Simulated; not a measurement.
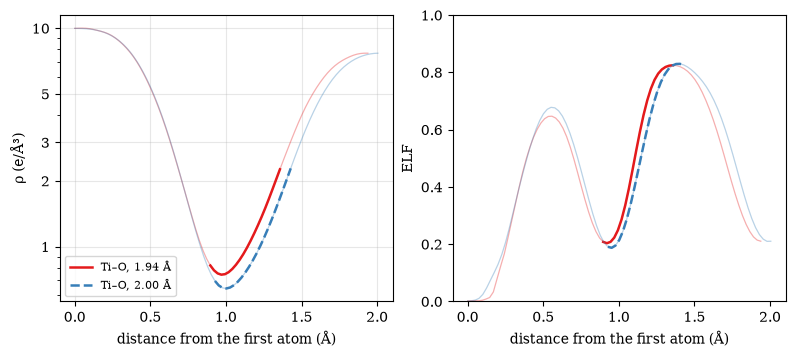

*TiO2. Valence electron density and ELF along straight lines between neighbouring atoms. Thin, pale parts lie inside the atomic spheres.*

Space group I4₁/amd; changed on purpose from its base cell (zz strain of +2 %, PAW files); computed pressure about −10 GPa in this cell; computed without spin polarisation.

The calculation used DFT, LDA, PAW with the program's default frozen-core files, scalar-relativistic.

In a PAW calculation such maps are meaningful between the atoms, not at the nuclei.

```xyz
12
Lattice="3.7850 0.0000 0.0000 0.0000 3.7850 0.0000 0.0000 0.0000 9.7043" Properties=species:S:1:pos:R:3 pbc="T T T"
Ti    0.0000    0.0000    0.0000
Ti    1.8925    1.8925    4.8521
Ti    0.0000    1.8925    2.4261
Ti    1.8925    0.0000    7.2782
O     0.0000    0.0000    2.0049
O     1.8925    1.8925    6.8570
O     0.0000    1.8925    4.4310
O     1.8925    0.0000    9.2831
O     0.0000    1.8925    0.4212
O     1.8925    0.0000    5.2733
O     0.0000    0.0000    7.6994
O     1.8925    1.8925    2.8472
```

Compare the contacts.

Ti–O (1.94 Å): the density is about 0.74 e/Å³ at the midpoint; the ELF peaks at about 0.80 in the valence shell of O, 0.6 Å from its nucleus, and is about 0.20 at the midpoint; no shared electron pair shows on this line.
Ti–O (2.00 Å): the density is about 0.64 e/Å³ at the midpoint; the ELF peaks at about 0.85 in the valence shell of O, 0.6 Å from its nucleus, and is about 0.20 at the midpoint: no shared electron pair shows on this line.

The run behind this (6 atoms in its input) took 9 s (wall time) on 2 threads of Intel Xeon 6975P-C (Granite Rapids), with a peak memory of 0.65 GiB. Launch command: `dft run input.yaml --threads 2 --pin off --max-ram 8192MiB --backend cpu --events-out ev --progress --plain --runs-dir out`. The host was shared, so the time is rough. The program was a development build.
